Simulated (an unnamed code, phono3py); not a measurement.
# Heat carried by phonons in KI (Fm-3m)

Wanted: κ(T), lifetimes and mean free paths for KI.

What experiment has found for this phase:
- thermal conductivity 2.6 W/m/K near room temperature (given in “Combining the AFLOW GIBBS and Elastic Libraries to efficiently and robustly screen thermo-mechanical properties of solids”, 2017, arXiv:1611.05714)
- thermal conductivity 2.6 W/m/K near room temperature (given in “Predicting the lattice thermal conductivity of solids by solving the Boltzmann transport equation: AFLOW - AAPL an automated, accurate and efficient framework”, 2017, arXiv:1611.05481)

Calculated with the unnamed code; DFT LDA, scalar-relativistic, plane waves, PAW.

### 1. The structure

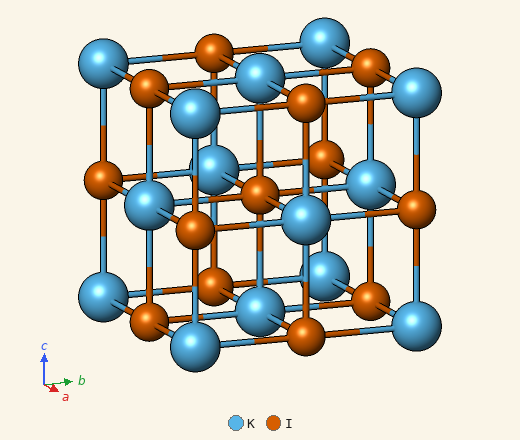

The starting structure, seen slightly off an axis (potassium blue, iodine orange). This picture shows the conventional cell, with its axes. Some periodic images of atoms are drawn too.

### 2. Probe on a coarse mesh

A cheap single point shows whether the cell is a metal or an insulator and how far it is from rest; that sets the k-mesh and the occupations of what follows.

File input.yaml:

```yaml
crystal:
  lattice:
    - [0.0, 3.532775, 3.532775]
    - [3.532775, 0.0, 3.532775]
    - [3.532775, 3.532775, 0.0]
  atoms:
    - { symbol: K, position: [0.0, 0.0, 0.0] }
    - { symbol: I, position: [0.5, 0.5, 0.5] }
kpoints:
  mp_grid: { grid: [4, 4, 4] }
hamiltonian:
  xc: lda
scf:
  occupations: { method: gaussian, width: 0.1 }
output:
  forces: true
  stress: true
  eigenvalues: true
```

Started as:

```sh
$ dft run input.yaml --threads 16 --pin off --max-ram 30720MiB --backend cpu --events-out ev --progress --plain --runs-dir out
```

Numbers of over 12 decimals in the logs are rounded to 6 here.

The program printed:

```text
Engine: dft, aarch64-unknown-linux-gnu
Pseudopotentials: kind: paw
Pseudopotential: K, paw, valence charge 9, recommended cutoff 420 eV (normal), K.paw
Pseudopotential: I, paw, valence charge 17, recommended cutoff 420 eV (normal), I.paw
Functional definition: SPW92
  exchange = slater_x
  correlation = pw_c
Crystal: 2 atoms, lattice volume = 88.182 Å³
Basis set: ecut = 420 eV, 1759 PW (Γ)
Bands: 17, of which v1, the nominal top of the filled ones, is band 13 counted from 1 (12 counted from 0)
Symmetry: 48 space group operations
Space group: Fm-3m (ITA 225), of the structure as read, at distance tolerance 4.5e-5 Å
k-points: 8 of 64
Non-local potential: K, projectors of the file, l = 0: 3, l = 1: 2, l = 2: 2
Non-local potential: I, projectors of the file, l = 0: 2, l = 1: 2, l = 2: 2, l = 3: 2
PAW form: soft (Blöchl's): semilocal exchange-correlation on the pseudo side does not see the compensation charge
PAW frozen core: K, regenerated for the run's functional, and the local potential with it (the file was generated under x = pbe(κ = 0.804, μ = 0.219515), c = pbe(β = 0.066725))
PAW frozen core: I, regenerated for the run's functional, and the local potential with it (the file was generated under x = pbe(κ = 0.804, μ = 0.219515), c = pbe(β = 0.066725))
PAW one-centre angular grid: K, 110 points (default); XC on 64 Gauss nodes
PAW one-centre angular grid: I, 590 points (default); XC on 64 Gauss nodes
Initial density: superposition of atomic densities (neutral atoms: chi_scale 0, normalization atom), corrected by the library's trained network
Initial wavefunctions: pseudopotential atomic-orbital guess
Functional: x = slater, c = lda
SCF iter   1: F=—  HF=-8855.058116 eV  |F-HF|=—  |Δ(HF+E_count)|=         —  Δρ=4.31e-3  dr2=7.36e-3  ethr=1.77e-3  ⟨swp⟩=6.4  Hψ=763  notcnv=0
preconditioner: auto → none  [insulator: Δε(μ)=3.589 eV  Ē_g=13.460 eV  σ=0.100 eV  W_gap=1.00  n_scr=14 (ndim 8)  ℏωp=14.8 eV  f_vac=0.139  D(μ)=0.00/eV (n_scr^D=0)  ε∞_Penn≈2.2]
SCF iter   2: F=—  HF=-8855.055429 eV  |F-HF|=—  |Δ(HF+E_count)|=   2.69e-3  Δρ=2.15e-3  dr2=1.72e-3  ethr=2.83e-5  ⟨swp⟩=2.0  Hψ=243  notcnv=0
SCF iter   3: F=—  HF=-8855.055400 eV  |F-HF|=—  |Δ(HF+E_count)|=   2.87e-5  Δρ=6.36e-4  dr2=6.39e-4  ethr=6.60e-6  ⟨swp⟩=2.0  Hψ=240  notcnv=0
SCF iter   4: F=—  HF=-8855.055102 eV  |F-HF|=—  |Δ(HF+E_count)|=   2.98e-4  Δρ=1.40e-4  dr2=2.32e-5  ethr=2.46e-6  ⟨swp⟩=3.0  Hψ=240  notcnv=0
SCF iter   5: F=—  HF=-8855.055087 eV  |F-HF|=—  |Δ(HF+E_count)|=   1.46e-5  Δρ=2.57e-5  dr2=7.37e-7  ethr=8.94e-8  ⟨swp⟩=2.0  Hψ=240  notcnv=0
SCF iter   6: F=-8855.055087 eV  HF=-8855.055087 eV  |F-HF|=4.18e-9  |Δ(HF+E_count)|=   3.67e-7  Δρ=4.17e-6  dr2=8.36e-9  ethr=3.85e-10  ⟨swp⟩=7.2  Hψ=692  notcnv=0
SCF 1 converged in 6 iterations: F = -8855.055087 eV  dr2 = 8.36e-9
  greatest PAW one-centre occupation: 1.000 electrons in one spin orbital (limit 2), on the I atom at site 1 (counted from 0), in its partial waves of l = 2
SCF converged after 6 iterations
Free energy (F): -8855.055087 eV
Harris-Foulkes:  -8855.055087 eV  (|F-HF|=4.18e-9)
Internal energy: -8855.055087 eV  (E = F + TS)
E sigma→0 (E₀):  -8855.055087 eV
Fermi energy:    3.803860 eV
--- Per-component energies (eV) ---
  E_band       = -527.480400
  E_kinetic    = 443.126765
  E_local      = -2837.770021  (includes V_loc(G=0)·N_el)
  E_nonlocal   = -69.792785
  E_hartree    = 1340.208690
  E_xc         = -260.082891
  E_vxc        = -291.967389  (∫ρ·V_xc dr)
  E_paw        = -5403.351261  (= ΣΔE_a)
  E_vpaw       = -451.491451  (= ΣTr[D̂ρ^β])
  E_aug_tail   = 0.000059  (compensation charges beyond the density's cutoff)
  E_ewald      = -2068.432357
  E_core_change = 1.038715  (= ΣΔE_core)
  E_smearing   = -0.000000  (= −TS)
  E_closure    = 0.000000  (closes the sum)
  Σ components = -8855.055087   (vs F -8855.055087, Δ=0.00e0)
--- Forces (eV/Å), atoms counted from 1 ---
  atom   1  K     -0.00000000    -0.00000000    -0.00000000
  atom   2  I      0.00000000    -0.00000000    -0.00000000
  max |Σ_I F_I| component: 6.51e-29 eV/Å
--- Stress (GPa, compression-positive) ---
       -1.306057       0.000000      -0.000000
       -0.000000      -1.306057       0.000000
        0.000000      -0.000000      -1.306057
  P = ⅓ Tr σ = -1.3061 GPa (-13.061 kbar)
--- Band table (eV; the first three rows and the last of 8) ---
  k-point 0: bands = [... 9 lower, -8.6159, 1.9998, 1.9998, 1.9998, 5.6049, 8.3004, 8.3004, 8.3004]
  k-point 1: bands = [... 9 lower, -8.4586, 1.1936, 1.8150, 1.8150, 6.7450, 8.3421, 8.9143, 8.9143]
  k-point 2: bands = [... 9 lower, -8.3140, 0.6162, 1.6482, 1.6482, 7.2494, 9.4415, 9.9806, 9.9806]
  k-point 7: bands = [... 9 lower, -8.4050, 1.2421, 1.2421, 1.3710, 8.2401, 8.2401, 8.3955, 9.9118]
```

The job ended after 0.39 s (16 threads of Arm Neoverse V2, shared host; peak memory 0.34 GiB).

Reading the cycles: dr2 is the Hartree energy of the density residual (eV), the measure of convergence; HF is the Harris–Foulkes estimate of the energy, which meets the free energy F at convergence.

A gap read on the k-mesh alone can miss the band edges.

This step gave:

```yaml
pressure: -1.306 GPa
gap_on_the_k_mesh: 3.605 eV
volume_per_atom: 44.09 Å³
```

The start is under -1.3 GPa at this level and looks like an insulator or semiconductor on this mesh.

### 3. Finding the static equilibrium

Phonons are second derivatives about a minimum, so cell and atoms are relaxed first, inside the symmetry of the start.

input.yaml, the sections that differ from step 2:

```yaml
kpoints:
  mp_grid: { grid: [6, 6, 6] }
scf:
  occupations: { method: gaussian, width: 0.02 }
output:
  forces: true
  stress: true
  eigenvalues: true
  write_density: true
  write_potential: true
  elf: true
  volumetric_format: npy
relax:
  adjacent_minimum: "off"
  f_tol: 0.005
  max_steps: 80
  cell: { stress_tol: 0.05 }
# crystal, hamiltonian: as in step 2
```

The program printed:

```text
[...]
Crystal: 2 atoms, lattice volume = 88.182 Å³
Basis set: ecut = 420 eV, 1759 PW (Γ)
Bands: 17, of which v1, the nominal top of the filled ones, is band 13 counted from 1 (12 counted from 0)
Symmetry: 48 space group operations
[...]
k-points: 16 of 216
[...]
SCF iter   1: F=—  HF=-8855.059262 eV  |F-HF|=—  |Δ(HF+E_count)|=         —  Δρ=4.31e-3  dr2=7.75e-3  ethr=1.77e-3  ⟨swp⟩=6.9  Hψ=1633  notcnv=0
[...]
SCF iter   6: F=-8855.056220 eV  HF=-8855.056220 eV  |F-HF|=1.46e-10  |Δ(HF+E_count)|=   1.33e-7  Δρ=2.18e-6  dr2=1.11e-9  ethr=3.85e-10  ⟨swp⟩=10.5  Hψ=2045  notcnv=0
SCF 1 converged in 6 iterations: F = -8855.056220 eV  dr2 = 1.11e-9
[...]
relax step   1: F+E_penalty+E_count = -8855.05622008 eV  Δ(F+E_penalty+E_count) = +0.000e0 eV  max|allowed force component| = 2.939e-29 eV/Å  Δτ_max = 0.0000 Å  P = -1.314 GPa  Ω = 88.182 Å³  (6 SCF iters, dr2 threshold 1.00e-7 eV, accepted)
Crystal: 2 atoms, lattice volume = 84.449 Å³
Basis set: ecut = 420 eV, 1639 PW (Γ)
[...]
iter 1 solved again at ethr=1.13e-5 eV; its pass at ethr=3.10e-3 eV (dr2=2.94e-3 eV) is discarded
[...]
SCF iter   5: F=-8855.082313 eV  HF=-8855.082313 eV  |F-HF|=2.07e-8  |Δ(HF+E_count)|=   5.87e-7  Δρ=8.23e-6  dr2=5.23e-8  ethr=7.69e-10  ⟨swp⟩=8.8  Hψ=2100  notcnv=0
SCF 2 converged in 5 iterations: F = -8855.082313 eV  dr2 = 5.23e-8
relax step   2: F+E_penalty+E_count = -8855.08231257 eV  Δ(F+E_penalty+E_count) = -2.609e-2 eV  max|allowed force component| = 1.878e-29 eV/Å  Δτ_max = 0.0000 Å  P = -0.873 GPa  Ω = 84.449 Å³  energy of the carried Pulay correction = +3.668e-4 eV  (5 SCF iters, dr2 threshold 2.00e-7 eV, accepted)
Crystal: 2 atoms, lattice volume = 77.921 Å³
Basis set: ecut = 420 eV, 1471 PW (Γ)
[...]
SCF iter   5: F=-8855.097018 eV  HF=-8855.097018 eV  |F-HF|=4.23e-8  |Δ(HF+E_count)|=   1.60e-6  Δρ=1.40e-5  dr2=1.40e-7  ethr=7.69e-10  ⟨swp⟩=9.3  Hψ=2192  notcnv=0
SCF 3 converged in 5 iterations: F = -8855.097018 eV  dr2 = 1.40e-7
relax step   3: F+E_penalty+E_count = -8855.09701786 eV  Δ(F+E_penalty+E_count) = -1.471e-2 eV  max|allowed force component| = 7.889e-29 eV/Å  Δτ_max = 0.0000 Å  P = +0.279 GPa  Ω = 77.921 Å³  energy of the carried Pulay correction = +1.048e-3 eV  (5 SCF iters, dr2 threshold 2.00e-7 eV, accepted)
[...]
relax step   4: F+E_penalty+E_count = -8855.09796327 eV  Δ(F+E_penalty+E_count) = -9.454e-4 eV  max|allowed force component| = 1.039e-28 eV/Å  Δτ_max = 0.0000 Å  P = -0.035 GPa  Ω = 79.408 Å³  energy of the carried Pulay correction = +8.882e-4 eV  (5 SCF iters, dr2 threshold 1.95e-7 eV, accepted)
[...]
SCF iter   5: F=-8855.097118 eV  HF=-8855.097118 eV  |F-HF|=9.09e-12  |Δ(HF+E_count)|=  1.96e-10  Δρ=1.19e-7  dr2=5.08e-12  ethr=1.00e-12  ⟨swp⟩=5.2  Hψ=1506  notcnv=0
SCF 5 converged in 5 iterations: F = -8855.097118 eV  dr2 = 5.08e-12
relax step   5: F+E_penalty+E_count = -8855.09711844 eV  Δ(F+E_penalty+E_count) = +8.448e-4 eV  max|allowed force component| = 9.006e-29 eV/Å  Δτ_max = 0.0000 Å  P = -0.038 GPa  Ω = 79.408 Å³  stress off target by 3.84e-2 GPa  SCF on the basis re-selected at this cell (its energy is not comparable with the rows above)  (5 SCF iters)
basis re-selected at this cell: Δ(F+E_penalty+E_count) = +8.448e-4 eV, ΔP = -0.003 GPa vs the last step (what re-selecting the basis moved, of the pressure what is left beyond the Pulay correction that the steps carried, after the strain that the cell walked since its last selection, with what the two solves' SCF thresholds leave and, on support functions, any second-order correction that the steps lacked; it is no m [...]
SCF converged after 5 iterations
Free energy (F): -8855.097118 eV
[...]
Internal energy: -8855.097118 eV  (E = F + TS)
E sigma→0 (E₀):  -8855.097118 eV
Fermi energy:    4.810176 eV
[...]
--- Stress (GPa, compression-positive) ---
       -0.038388       0.000000      -0.000000
        0.000000      -0.038388       0.000000
       -0.000000      -0.000000      -0.038388
  P = ⅓ Tr σ = -0.0384 GPa (-0.384 kbar)
--- Band table (eV; the first three rows and the last of 16) ---
  k-point 0: bands = [... 9 lower, -7.9116, 2.8787, 2.8787, 2.8787, 6.7415, 9.1180, 9.1180, 9.1180]
  k-point 1: bands = [... 9 lower, -7.7683, 2.3414, 2.7541, 2.7541, 7.4447, 9.0654, 9.4424, 9.4424]
  k-point 2: bands = [... 9 lower, -7.5280, 1.5541, 2.5282, 2.5282, 8.1001, 9.9320, 10.2473, 10.2473]
  k-point 15: bands = [... 9 lower, -7.6210, 1.8190, 2.1883, 2.1888, 8.2396, 9.3052, 10.2348, 11.3240]
--- Relaxed structure (4 steps of the walk, 4 accepted, 1 SCFs on fresh bases) ---
  F+E_penalty+E_count = -8855.09711844 eV   max|allowed force component| = 9.006e-29 eV/Å   (the final SCF, on the basis selected at the relaxed cell)
  cell:  # Å, volume = 79.4081 Å³
    - [0, 3.411496, 3.411496]
    - [3.411496, 0, 3.411496]
    - [3.411496, 3.411496, 0]
  atoms:
    - { symbol: K, position: [0, 0, 0] }
    - { symbol: I, position: [0.500000, 0.500000, 0.500000] }
```

It took 1.8 s on 16 threads; peak memory 0.43 GiB.

Relaxation path:

```tsv
step	energy less that of the first step (eV)	largest force component (eV/Å)	pressure (GPa)	volume (Å³)
1	0.0000	0.0000	-1.31	88.18
2	-0.0261	0.0000	-0.87	84.45
3	-0.0408	0.0000	0.28	77.92
4	-0.0417	0.0000	-0.04	79.41
5*	-0.0409	0.0000	-0.04	79.41
```

Relaxation steps marked * repeat the geometry before them on a plane-wave basis chosen anew for their cell, so energy and pressure can jump there.

The run keeps the 48 symmetry operations that it works with, so distortions that break them were not tested.

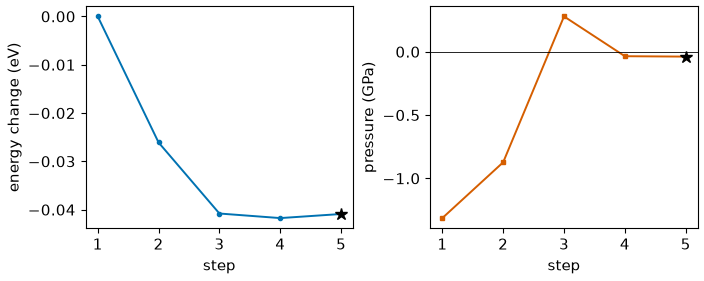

Energy and pressure along the relaxation. Stars mark steps on a basis chosen anew.

```tsv
conventional cell, symmetrised	before	after	change
a (Å)	7.066	6.823	-3.4 %
b (Å)	7.066	6.823	-3.4 %
c (Å)	7.066	6.823	-3.4 %
volume (Å³/atom)	44.09	39.70	-9.9 %
```

Final coordinates:

```
K I
1.0
     0.00000    3.41150    3.41150
     3.41150    0.00000    3.41150
     3.41150    3.41150    0.00000
K I
1 1
Direct
  0.00000 0.00000 0.00000
  0.50000 0.50000 0.50000
```

Numbers from this step:

```yaml
pressure: -0.03839 GPa
gap_on_the_k_mesh: 3.863 eV
volume_per_atom: 39.70 Å³
```

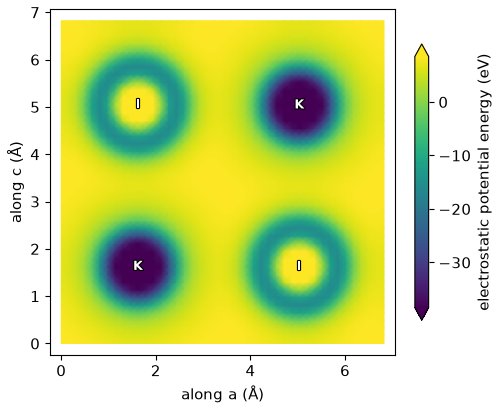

Electrostatic potential energy in the ac plane of the conventional cell at fractional y = 0.000, with atoms of K and I within 0.2 Å of it. With pseudopotentials it is smooth inside the atoms' cores, unlike the true potential. The map starts off the cell's origin, so that atoms lie inside it.

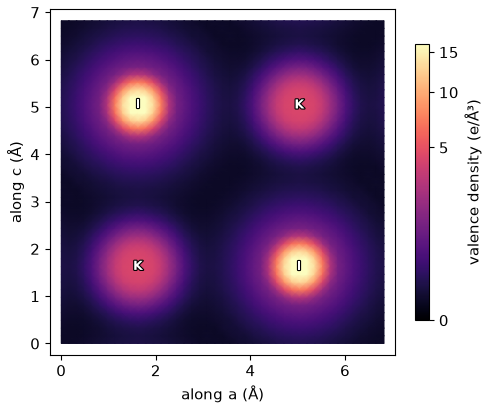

Valence density in the ac plane of the conventional cell at fractional y = 0.000, with atoms of K and I within 0.2 Å of it. It is the smooth field of the valence electrons, not physical close to the nuclei. The map starts off the cell's origin, so that atoms lie inside it. The colour scale is stretched toward low values.

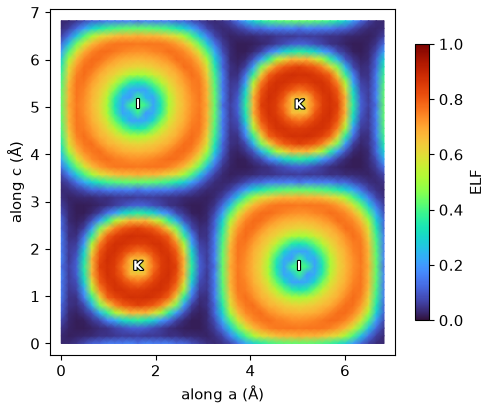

ELF in the ac plane of the conventional cell at fractional y = 0.000, with atoms of K and I within 0.2 Å of it. It is the smooth field of the valence electrons, not physical close to the nuclei. The map starts off the cell's origin, so that atoms lie inside it.

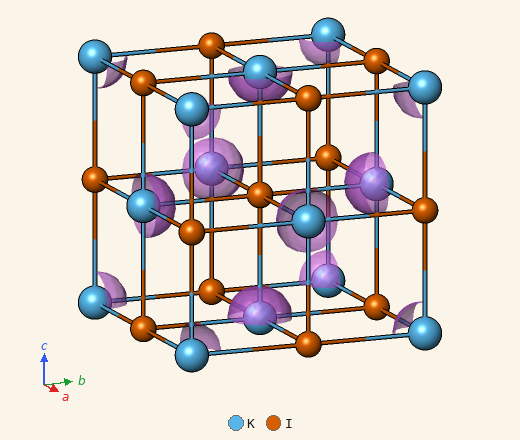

Surface of ELF = 0.8.

The relaxation ends with a pressure of -0.04 GPa.

[end of part 1 of 4]

[Logs are printed without paths, hosts, clocks, repeated set-up lines and the standing remarks that a program may print on its own settings, such as how far it seeks lower states.]

[Hosts, paths, dates, database ids (printed as entryN), source tags and the programs' standing remarks are cut or masked in the printed files.]

[A step with changed settings may run another functional than the one named; its input shows which.]
